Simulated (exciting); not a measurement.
# Pb (Fd-3m) in exciting: single point with PBEsol

Aim: the single point of Pb with PBEsol.

All numbers are computed with exciting sodium; they aren't measurements. Logs are shortened: lines on timing, memory, paths and dates and some standing lists are left out, and cuts for length are marked.

## (1) The structure

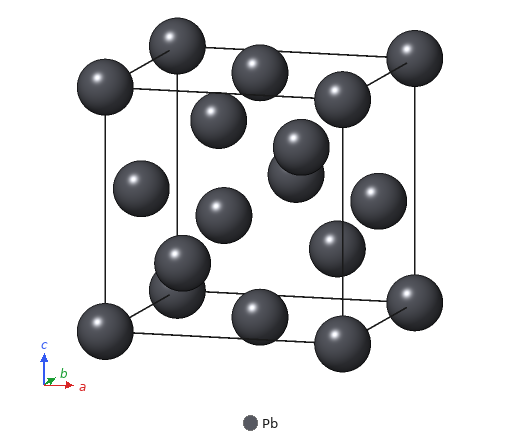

The structure, seen slightly off an axis (lead dark grey).

This isn't the form of Pb at room conditions, which is fcc.

## (2) Single point, PBEsol

input.xml reads:

```xml
<input>
  <title>Pb</title>
  <structure speciespath="./" tshift="false">
    <crystal scale="1">
      <basevect>0.000000000000 6.498768247468 6.498768247468</basevect>
      <basevect>6.498768247468 0.000000000000 6.498768247468</basevect>
      <basevect>6.498768247468 6.498768247468 0.000000000000</basevect>
    </crystal>
    <species speciesfile="Pb.xml" rmt="2.3">
      <atom coord="0.250000000000 0.250000000000 0.250000000000"/>
      <atom coord="0.000000000000 0.000000000000 0.000000000000"/>
    </species>
  </structure>
  <groundstate do="fromscratch" ngridk="7 7 7" rgkmax="9" gmaxvr="14" lmaxapw="10" lmaxmat="10" lmaxvr="8" xctype="GGA_PBE_SOL" stype="Gaussian" swidth="0.00073499" nempty="10" ValenceRelativity="iora*" epsengy="1e-05" epspot="1e-05" maxscl="60" tforce="true" outputlevel="normal"/>
</input>
```

Potentials or basis: all-electron LAPW+lo, shipped species files, valence relativity iora*.

Command:

```
OMP_NUM_THREADS=1 exciting_smp
```

INFO.OUT:

```text
================================================================================
EXCITING SODIUM started
[... 10 lines left out ...]

 Lattice vectors (cartesian) :
      0.0000000000      6.4987682475      6.4987682475
      6.4987682475      0.0000000000      6.4987682475
      6.4987682475      6.4987682475      0.0000000000

 Reciprocal lattice vectors (cartesian) :
     -0.4834135538      0.4834135538      0.4834135538
      0.4834135538     -0.4834135538      0.4834135538
      0.4834135538      0.4834135538     -0.4834135538

 Unit cell volume                           :     548.9378099008
 Brillouin zone volume                      :       0.4518730701

 Species :    1 (Pb)
     parameters loaded from                 :    Pb.xml
     name                                   :    lead
     nuclear charge                         :     -82.00000000
     electronic charge                      :      82.00000000
     atomic mass                            :  377702.49410000
     muffin-tin radius                      :       2.30000000
     # of radial points in muffin-tin       :     450

     atomic positions (lattice) :
       1 :   0.25000000  0.25000000  0.25000000
       2 :   0.00000000  0.00000000  0.00000000

 Total number of atoms per unit cell        :       2

 Spin treatment                             :    spin-unpolarised

 Number of Bravais lattice symmetries       :      48
 Number of crystal symmetries               :      24

 k-point grid                               :       7    7    7
 Total number of k-points                   :      30
 k-point set is reduced with crystal symmetries

 R^MT_min * |G+k|_max (rgkmax)              :       9.00000000
 Species with R^MT_min                      :       1 (Pb)
 Maximum |G+k| for APW functions            :       3.91304348
 Maximum |G| for potential and density      :      14.00000000

 G-vector grid sizes                        :      45    45    45
 Total number of G-vectors                  :   25509

 Maximum angular momentum used for
     APW functions                          :      10
     computing H and O matrix elements      :      10
     potential and density                  :       8
     inner part of muffin-tin               :       2

 Total nuclear charge                       :    -164.00000000
 Total electronic charge                    :     164.00000000
 Total core charge                          :     136.00000000
 Total valence charge                       :      28.00000000

 Number of empty states                     :      10
 Total number of valence states             :      25

 Maximum Hamiltonian size                   :     592
 Maximum number of plane-waves              :     564
 Total number of local-orbitals             :      28

 Exchange-correlation type                  :      22
     PBEsol, Phys. Rev. Lett. 100, 136406 (2008)
     Generalised gradient approximation (GGA)

 Smearing scheme                            :    Gaussian
 Smearing width                             :       0.00073499

 Using multisecant Broyden potential mixing
[... 16 lines left out ...]
+ SCF iteration number :    1                                                  +
++++++++++++++++++++++++++++++++++++++++++++++++++++++++++++++++++++++++++++++++
 Total energy                               :    -41837.08476341
 _______________________________________________________________
 Fermi energy                               :         0.16724558
 Kinetic energy                             :     48728.09960016
 Coulomb energy                             :    -89795.95462094
 Exchange energy                            :      -757.93235190
 Correlation energy                         :       -11.29739073

 DOS at Fermi energy (states/Ha/cell)       :        28.78835446

 Electron charges :
     core                                   :       136.00000000
     core leakage                           :         0.02525522
     valence                                :        28.00000000
     interstitial                           :         5.83207535
     charge in muffin-tin spheres :
                  atom     1    Pb          :        79.08396212
                  atom     2    Pb          :        79.08396253
     total charge in muffin-tins            :       158.16792465
     total charge                           :       164.00000000

++++++++++++++++++++++++++++++++++++++++++++++++++++++++++++++++++++++++++++++++
+ SCF iteration number :    2                                                  +
++++++++++++++++++++++++++++++++++++++++++++++++++++++++++++++++++++++++++++++++
 Total energy                               :    -41841.92024348
 _______________________________________________________________
 Fermi energy                               :         0.16402731
 Kinetic energy                             :     48724.86279430
 Coulomb energy                             :    -89797.48569031
 Exchange energy                            :      -757.99906631
 Correlation energy                         :       -11.29828115

 DOS at Fermi energy (states/Ha/cell)       :        28.84567320

 Electron charges :
     core                                   :       136.00000000
     core leakage                           :         0.02502127
     valence                                :        28.00000000
     interstitial                           :         5.81144212
     charge in muffin-tin spheres :
                  atom     1    Pb          :        79.09427887
                  atom     2    Pb          :        79.09427901
     total charge in muffin-tins            :       158.18855788
     total charge                           :       164.00000000
[... 238 lines left out ...]
++++++++++++++++++++++++++++++++++++++++++++++++++++++++++++++++++++++++++++++++
+ SCF iteration number :   11                                                  +
++++++++++++++++++++++++++++++++++++++++++++++++++++++++++++++++++++++++++++++++
 Total energy                               :    -41846.09051325
 _______________________________________________________________
 Fermi energy                               :         0.15562041
 Kinetic energy                             :     48721.17862550
 Coulomb energy                             :    -89797.92849898
 Exchange energy                            :      -758.04163453
 Correlation energy                         :       -11.29900524

 DOS at Fermi energy (states/Ha/cell)       :        29.30215609

 Electron charges :
     core                                   :       136.00000000
     core leakage                           :         0.02472995
     valence                                :        28.00000000
     interstitial                           :         5.79400668
     charge in muffin-tin spheres :
                  atom     1    Pb          :        79.10299677
                  atom     2    Pb          :        79.10299655
     total charge in muffin-tins            :       158.20599332
     total charge                           :       164.00000000

 RMS change in effective potential (target) :  0.467689E-08  ( 0.100000E-04)
 Absolute change in total energy   (target) :  0.875642E-05  ( 0.100000E-04)
 Charge distance                   (target) :  0.286092E-08  ( 0.100000E-04)
 Abs. change in max-nonIBS-force   (target) :   0.00000      ( 0.500000E-04)

++++++++++++++++++++++++++++++++++++++++++++++++++++++++++++++++++++++++++++++++
| Convergency criteria checked for the last 2 iterations                       +
| Convergence targets achieved. Performing final SCF iteration                 +
++++++++++++++++++++++++++++++++++++++++++++++++++++++++++++++++++++++++++++++++
 Total energy                               :    -41846.09051497
 _______________________________________________________________
 Fermi energy                               :         0.15562041
 Kinetic energy                             :     48721.17862315
 Coulomb energy                             :    -89797.92849833
 Exchange energy                            :      -758.04163455
 Correlation energy                         :       -11.29900524

 DOS at Fermi energy (states/Ha/cell)       :        29.30208786

 Electron charges :
     core                                   :       136.00000000
     core leakage                           :         0.02472995
     valence                                :        28.00000000
     interstitial                           :         5.79400666
     charge in muffin-tin spheres :
                  atom     1    Pb          :        79.10299679
                  atom     2    Pb          :        79.10299655
     total charge in muffin-tins            :       158.20599334
     total charge                           :       164.00000000

++++++++++++++++++++++++++++++++++++++++++++++++++++++++++++++++++++++++++++++++
+ Self-consistent loop stopped                                                 +
++++++++++++++++++++++++++++++++++++++++++++++++++++++++++++++++++++++++++++++++
 STATE.OUT is written

--------------------------------------------------------------------------------
- Writing atomic positions and forces                                          -
--------------------------------------------------------------------------------

 Atomic positions (lattice) :
 atom     1  Pb  :     0.25000000    0.25000000    0.25000000
 atom     2  Pb  :     0.00000000    0.00000000    0.00000000

 Total atomic forces including IBS (cartesian) :
 atom     1  Pb  :     0.00000000   -0.00000000   -0.00000000
 atom     2  Pb  :    -0.00000000    0.00000000    0.00000000

 Atomic force components including IBS (cartesian) :
 atom     1  Pb  :     0.00000000    0.00000000    0.00000000   HF force
                 :    -0.00000000   -0.00000000   -0.00000000   core correction
                 :    -0.00000000    0.00000000    0.00000000   IBS correction
 atom     2  Pb  :    -0.00000000   -0.00000000   -0.00000000   HF force
                 :     0.00000000    0.00000000    0.00000000   core correction
                 :     0.00000000   -0.00000000   -0.00000000   IBS correction

********************************************************************************
* Groundstate module stopped                                                   *
********************************************************************************

================================================================================
| EXCITING SODIUM stopped                                                      =
================================================================================
```

It took 3.1 min on 1 thread of Arm Neoverse V1, shared host; peak memory 0.17 GiB.

Results:

```
Free energy                                       : -1138690.1321 eV
Band gap on the k mesh                            : none (metal or under the smearing width)
All electrons inside the program's atomic spheres : Pb 79.10 (radii Pb 2.3 bohr)
```

Levels at points of the mesh, in eV from the Fermi level:
| k point | band 11 | band 12 | band 13 | band 14 | band 15 | band 16 | band 17 | band 18 |
| --- | --- | --- | --- | --- | --- | --- | --- | --- |
| (0.00, 0.00, 0.00) | -11.17 | -3.96 | 0.39 | 0.39 | 0.39 | 2.40 | 2.40 | 2.40 |

Spin-orbit coupling is left out, which matters for the levels of Pb.
